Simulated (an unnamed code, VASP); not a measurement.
# CdBr2 in two plane-wave programs

One calculation is typed for both programs; each brings its own data sets. How far apart do they land? Of the first pair: The structure shown is the end of the VASP relaxation below. Valence electrons are named where the data sets of a main pair hold unlike numbers.

Method: plane waves, with VASP 6.6.1 beside it; single point at LDA and band structure at LDA, in the unnamed code.

**1. The structure**

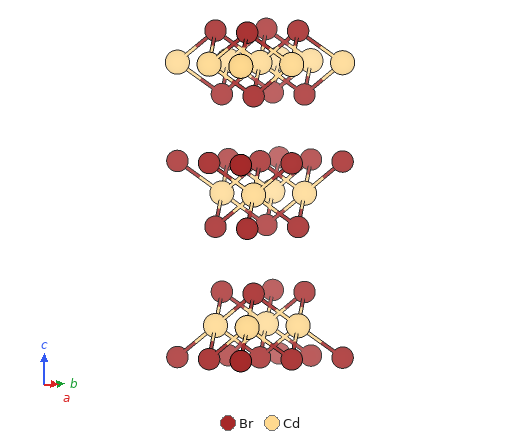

The cell as given, from the side, with the c axis up (bromine red, cadmium orange). 2×2×1 cells are drawn. Bonds to atoms that aren't drawn are left out. Some periodic images of atoms are drawn too.

The cell holds 9 atoms: 6 Br and 3 Cd. Its edges and angles: a = 3.950 Å, b = 3.950 Å, c = 30.558 Å, α = 90.0°, β = 90.0°, γ = 120.0°. It derives from CdBr2. As first built, before any earlier steps moved the atoms (in the runner's words): kind sheets cut from a layered crystal; sheets 3. Vacuum lies along c.

**2. VASP: relaxation, LDA**

This run makes the geometry at which the two programs are then compared.

Lines of VASP's logs that name or quote its potential files are left out.

Contents of INCAR:

```
SYSTEM = CdBr2
PREC = Normal
ENCUT = 300
EDIFF = 1E-05
NELM = 120
ISMEAR = 0
SIGMA = 0.05
LREAL = .FALSE.
ALGO = Fast
GGA = CA
NBANDS = 48
LORBIT = 11
LWAVE = .FALSE.
LCHARG = .FALSE.
KPAR = 4
IBRION = 2
NSW = 40
ISIF = 2
EDIFFG = -0.03
POTIM = 0.4
MAXMIX = 40
IDIPOL = 3
LDIPOL = .TRUE.
DIPOL = 0.5 0.5 0.5
```

Contents of POSCAR:

```
CdBr2
1.0
    3.9500000000      0.0000000000      0.0000000000
   -1.9750000000      3.4208003450      0.0000000000
    0.0000000000      0.0000000000     30.5583333332
Br Cd
6 3
Direct
    0.6666666670      0.3333333330      0.7545677670
    0.3333333330      0.6666666670      0.6527406600
    0.0000000000      0.0000000000      0.5509135530
    0.6666666670      0.3333333330      0.4490864470
    0.3333333330      0.6666666670      0.3472593400
    0.0000000000      0.0000000000      0.2454322330
    0.0000000000      0.0000000000      0.7036542130
    0.3333333330      0.6666666670      0.5000000000
    0.6666666670      0.3333333330      0.2963457870
```

Contents of KPOINTS:

```
Automatic mesh
0
Gamma
9 9 1
0 0 0
```

The projector-augmented-wave data sets are Br and Cd (LDA family, release 64).

Run with:

```
$ mpirun -np 4 vasp_std
```

Numbers of over 12 decimals in the logs are rounded to 6 here.

Output:

```text
[banner, memory and clock lines left out]
running    4 mpi-ranks, on    1 nodes
 distrk:  each k-point on    1 cores,    4 groups
 distr:  one band on    1 cores,    1 groups

 POSCAR found type information on POSCAR BrCd
 POSCAR found :  2 types and       9 ions
 LDA part: xc-table for (Slater(with rela. corr.)+CA(PZ))
 , standard interpolation
 POSCAR, INCAR and KPOINTS ok, starting setup
 FFT: planning ... GRIDC
 FFT: planning ... GRID_SOFT
 FFT: planning ... GRID
 WAVECAR not read
 entering main loop
       N       E                     dE             d eps       ncg     rms          rms(c)
DAV:   1     0.486415203402E+03    0.48642E+03   -0.25535E+04  1216   0.881E+02
DAV:   2     0.205644365756E+02   -0.46585E+03   -0.45293E+03  1456   0.256E+02
DAV:   3    -0.249645109083E+02   -0.45529E+02   -0.45184E+02  1336   0.779E+01
DAV:   4    -0.259899093330E+02   -0.10254E+01   -0.10242E+01  1392   0.125E+01
DAV:   5    -0.260086581718E+02   -0.18749E-01   -0.18747E-01  1368   0.160E+00    0.136E+01
RMM:   6    -0.248220786900E+02    0.11866E+01   -0.22068E+00  1152   0.529E+00    0.110E+01
RMM:   7    -0.247685866103E+02    0.53492E-01   -0.17961E+00  1152   0.373E+00    0.124E+00
RMM:   8    -0.246787630096E+02    0.89824E-01   -0.21645E-01  1152   0.149E+00    0.616E-01
RMM:   9    -0.246786701280E+02    0.92882E-04   -0.89793E-02  1152   0.812E-01    0.329E-01
RMM:  10    -0.246772750834E+02    0.13950E-02   -0.62542E-03  1152   0.366E-01    0.137E-01
RMM:  11    -0.246775370360E+02   -0.26195E-03   -0.22038E-03  1152   0.151E-01    0.731E-02
RMM:  12    -0.246775590728E+02   -0.22037E-04   -0.25933E-04  1066   0.587E-02    0.121E-02
RMM:  13    -0.246776700388E+02   -0.11097E-03   -0.13503E-04   919   0.301E-02    0.122E-02
RMM:  14    -0.246777413545E+02   -0.71316E-04   -0.32779E-05   813   0.165E-02    0.515E-03
RMM:  15    -0.246777750165E+02   -0.33662E-04   -0.10002E-05   543   0.793E-03    0.306E-03
RMM:  16    -0.246778054967E+02   -0.30480E-04   -0.13609E-05   590   0.753E-03    0.175E-03
RMM:  17    -0.246778060676E+02   -0.57086E-06   -0.11556E-06   365   0.370E-03
   1 F= -.24677806E+02 E0= -.24677806E+02  d E =-.246778E+02
 curvature:   0.00 expect dE= 0.000E+00 dE for cont linesearch  0.000E+00
 trial: gam= 0.00000 g(F)=  0.317E-02 g(S)=  0.000E+00 ort = 0.000E+00 (trialstep = 0.100E+01)
 search vector abs. value=  0.317E-02
 bond charge predicted
       N       E                     dE             d eps       ncg     rms          rms(c)
DAV:   1    -0.246799430645E+02   -0.21376E-02   -0.17009E-01  1296   0.128E+00    0.259E-01
RMM:   2    -0.246824276050E+02   -0.24845E-02   -0.10817E-02  1152   0.328E-01    0.262E-01
RMM:   3    -0.246806688116E+02    0.17588E-02   -0.31323E-03  1152   0.169E-01    0.895E-02
RMM:   4    -0.246805965905E+02    0.72221E-04   -0.90071E-04  1054   0.842E-02    0.457E-02
RMM:   5    -0.246806272728E+02   -0.30682E-04   -0.14537E-04   967   0.428E-02    0.302E-02
RMM:   6    -0.246806308019E+02   -0.35291E-05   -0.55955E-05   898   0.259E-02
   2 F= -.24680631E+02 E0= -.24680631E+02  d E =-.282473E-02
 ZBRENT: can't locate minimum, use default step
 trial-energy change:   -0.002825  1 .order   -0.002825   -0.003172   -0.002479
 step:   4.0000(harm=  4.5743)  dis= 0.02138  next Energy=   -24.685061 (dE=-0.726E-02)
 bond charge predicted
       N       E                     dE             d eps       ncg     rms          rms(c)
DAV:   1    -0.246785097219E+02    0.21176E-02   -0.15381E+00  1184   0.385E+00    0.802E-01
RMM:   2    -0.246839284959E+02   -0.54188E-02   -0.56682E-02  1152   0.812E-01    0.178E-01
RMM:   3    -0.246845319151E+02   -0.60342E-03   -0.62701E-03  1134   0.297E-01    0.242E-02
RMM:   4    -0.246846916349E+02   -0.15972E-03   -0.16097E-03  1105   0.135E-01    0.624E-02
RMM:   5    -0.246847169319E+02   -0.25297E-04   -0.27393E-04   982   0.606E-02    0.511E-02
RMM:   6    -0.246846998295E+02    0.17102E-04   -0.75692E-05   946   0.305E-02    0.292E-02
RMM:   7    -0.246847101058E+02   -0.10276E-04   -0.30049E-05   829   0.178E-02    0.632E-03
RMM:   8    -0.246847168207E+02   -0.67149E-05   -0.67312E-06   530   0.871E-03
   3 F= -.24684717E+02 E0= -.24684717E+02  d E =-.691075E-02
 curvature:  -2.23 expect dE=-0.177E-03 dE for cont linesearch -0.712E-04
 trial: gam=-0.07530 g(F)=  0.795E-04 g(S)=  0.000E+00 ort = 0.318E-03 (trialstep = 0.160E+01)
 search vector abs. value=  0.495E-04
 reached required accuracy - stopping structural energy minimisation
```

Parts of OUTCAR (step 2):

```text
ion  position               nearest neighbor table
   1  0.667  0.333  0.755-   7 2.76   7 2.76   7 2.76
   2  0.333  0.667  0.653-   7 2.76   7 2.76   7 2.76
   3  0.000  0.000  0.551-   8 2.76   8 2.76   8 2.76
   4  0.667  0.333  0.449-   8 2.76   8 2.76   8 2.76
   5  0.333  0.667  0.347-   9 2.76   9 2.76   9 2.76
   6  0.000  0.000  0.245-   9 2.76   9 2.76   9 2.76
   7  0.000  0.000  0.704-   2 2.76   2 2.76   2 2.76   1 2.76   1 2.76   1 2.76
   8  0.333  0.667  0.500-   3 2.76   4 2.76   4 2.76   3 2.76   3 2.76   4 2.76
   9  0.667  0.333  0.296-   5 2.76   5 2.76   5 2.76   6 2.76   6 2.76   6 2.76

  LATTYP: Found a hexagonal cell.
 ALAT       =     3.9500000000
 C/A-ratio  =     7.7362869198

 Subroutine GETGRP returns: Found 12 space group operations
 (whereof  6 operations were pure point group operations)

The static configuration has the point symmetry C_3v.
 The point group associated with its full space group is D_3d.

 Found     12 irreducible k-points:

   k-points           NKPTS =     12   k-points in BZ     NKDIM =     12   number of bands    NBANDS=     48

   dimension x,y,z NGX =    18 NGY =   18 NGZ =  140
   dimension x,y,z NGXF=    36 NGYF=   36 NGZF=  280

   ENCUT  =  300.0 eV  22.05 Ry    4.70 a.u.   5.58  5.58 43.16*2*pi/ulx,y,z

   NELECT =      78.0000    total number of electrons

 k-points in reciprocal lattice and weights: Automatic mesh
   0.00000000  0.00000000  0.00000000       0.012
   0.11111111  0.00000000  0.00000000       0.074
   0.22222222  0.00000000  0.00000000       0.074
   0.33333333  0.00000000  0.00000000       0.074
   0.44444444  0.00000000  0.00000000       0.074
   0.11111111  0.11111111  0.00000000       0.074
   0.22222222  0.11111111  0.00000000       0.148
   0.33333333  0.11111111  0.00000000       0.148
   0.44444444  0.11111111  0.00000000       0.074
   0.22222222  0.22222222  0.00000000       0.074
   0.33333333  0.22222222  0.00000000       0.148
   0.33333333  0.33333333  0.00000000       0.025

 dipolmoment           0.000000      0.000000     -0.000000 electrons x Angstroem

 average (electrostatic) potential at core
       1 -72.9657       2 -72.9588       3 -72.9603       4 -72.9603       5 -72.9588
       6 -72.9657       7 -43.4641       8 -43.4572       9 -43.4641

 E-fermi :  -2.6104

 k-point     1 :       0.0000    0.0000    0.0000
  band No.  band energies     occupation
    ...
     35      -2.9578      2.00000
     36      -2.9093      2.00000
     37      -2.9093      2.00000
     38      -2.8644      2.00000
     39      -2.8644      2.00000
     40      -0.0176      0.00000
     41       0.4268      0.00000
     42       0.9446      0.00000
     43       2.2209      0.00000
     44       2.2414      0.00000
    ...

 k-point     2 :       0.1111    0.0000    0.0000
  band No.  band energies     occupation
    ...
     35      -3.1705      2.00000
     36      -3.0685      2.00000
     37      -2.9817      2.00000
     38      -2.9219      2.00000
     39      -2.8666      2.00000
     40       0.4786      0.00000
     41       0.8027      0.00000
     42       1.1874      0.00000
     43       2.7030      0.00000
     44       2.7192      0.00000
    ...

 k-point     3 :       0.2222    0.0000    0.0000
  band No.  band energies     occupation
    ...
     35      -3.3424      2.00000
     36      -3.0420      2.00000
     37      -3.0145      2.00000
     38      -2.9610      2.00000
     39      -2.8857      2.00000
     40       1.2120      0.00000
     41       1.3012      0.00000
     42       1.3746      0.00000
     43       2.9445      0.00000
     44       3.1660      0.00000
    ...

  Total       -1.1281701     -1.1281701     -0.6602810     -0.0000000      0.0000000     -0.0000000
  in kB       -4.3775457     -4.3775457     -2.5620342     -0.0000000      0.0000000     -0.0000000
  external PRESSURE =      -3.7723752 kB  Pullay stress =       0.0000000 kB

  energy-cutoff  :      300.00
  volume of cell :      412.91
      direct lattice vectors                 reciprocal lattice vectors
     3.950000000  0.000000000  0.000000000     0.253164557  0.146164625  0.000000000
    -1.975000000  3.420800345  0.000000000     0.000000000  0.292329250  0.000000000
     0.000000000  0.000000000 30.558333333     0.000000000  0.000000000  0.032724298

 POSITION                                       TOTAL-FORCE (eV/Angst)
 -----------------------------------------------------------------------------------
      1.97500      1.14027     23.03695        -0.000000     -0.000000     -0.019423
     -0.00000      2.28053     19.96280         0.000000     -0.000000      0.006808
      0.00000      0.00000     16.81883         0.000000     -0.000000     -0.008122
      1.97500      1.14027     13.73950        -0.000000     -0.000000      0.008122
     -0.00000      2.28053     10.59553        -0.000000      0.000000     -0.006808
      0.00000      0.00000      7.52138         0.000000      0.000000      0.019423
     -0.00000      0.00000     21.50335        -0.000000      0.000000     -0.023234
     -0.00000      2.28053     15.27917         0.000000     -0.000000     -0.000000
      1.97500      1.14027      9.05498         0.000000     -0.000000      0.023234
 -----------------------------------------------------------------------------------
    total drift:                               -0.000000      0.000000      0.000001

  FREE ENERGIE OF THE ION-ELECTRON SYSTEM (eV)
  ---------------------------------------------------
  free  energy   TOTEN  =       -24.6847168207 eV

  energy  without entropy=      -24.6847168207  energy(sigma->0) =      -24.68471682

 reached required accuracy - stopping structural energy minimisation

 vacuum level on the upper side and lower side of the slab         4.415         4.415

 total charge
# of ion       s       p       d       tot
------------------------------------------
    1        1.617   3.213   0.015   4.846
    2        1.618   3.208   0.016   4.842
    3        1.618   3.208   0.016   4.842
    4        1.618   3.208   0.016   4.842
    5        1.618   3.208   0.016   4.842
    6        1.617   3.213   0.015   4.846
    7        0.377   0.266   9.565  10.208
    8        0.378   0.265   9.564  10.207
    9        0.377   0.266   9.565  10.208
--------------------------------------------------
tot         10.839  20.056  28.788  59.683

[... 3 further parts left out ...]
```

CONTCAR:

```
CdBr2
   1.00000000000000
     3.9500000000000002    0.0000000000000000    0.0000000000000000
    -1.9750000000000001    3.4208003450000000    0.0000000000000000
     0.0000000000000000    0.0000000000000000   30.5583333332000002
  Br              Cd
     6     3
Direct
     0.6666666670000012    0.3333333329999988    0.7538681227759746
     0.3333333329999988    0.6666666670000012    0.6532685700507440
     0.0000000000000000    0.0000000000000000    0.5503845603753451
     0.6666666670000012    0.3333333329999988    0.4496154396246548
     0.3333333329999988    0.6666666670000012    0.3467314299492560
     0.0000000000000000    0.0000000000000000    0.2461318772240254
     0.0000000000000000    0.0000000000000000    0.7036820795789419
     0.3333333329999988    0.6666666670000012    0.5000000000000000
     0.6666666670000012    0.3333333329999988    0.2963179204210580
```

The gap is read on the k-mesh alone, so it is an upper bound where the band edges lie off the mesh. The run keeps the 12 symmetry operations of its start, so it cannot find a distortion of lower symmetry.

(Part 1 of 3 ends here.)

[Lines on the potential files, build, host, timing and source positions are cut from VASP's logs without a mark.]

[Logs are printed without paths, hosts, clocks, repeated set-up lines and the standing remarks that a program may print on its own settings, such as how far it seeks lower states.]

[Hosts, paths, dates, database ids (printed as entryN), source tags and the programs' standing remarks are cut or masked in the printed files.]
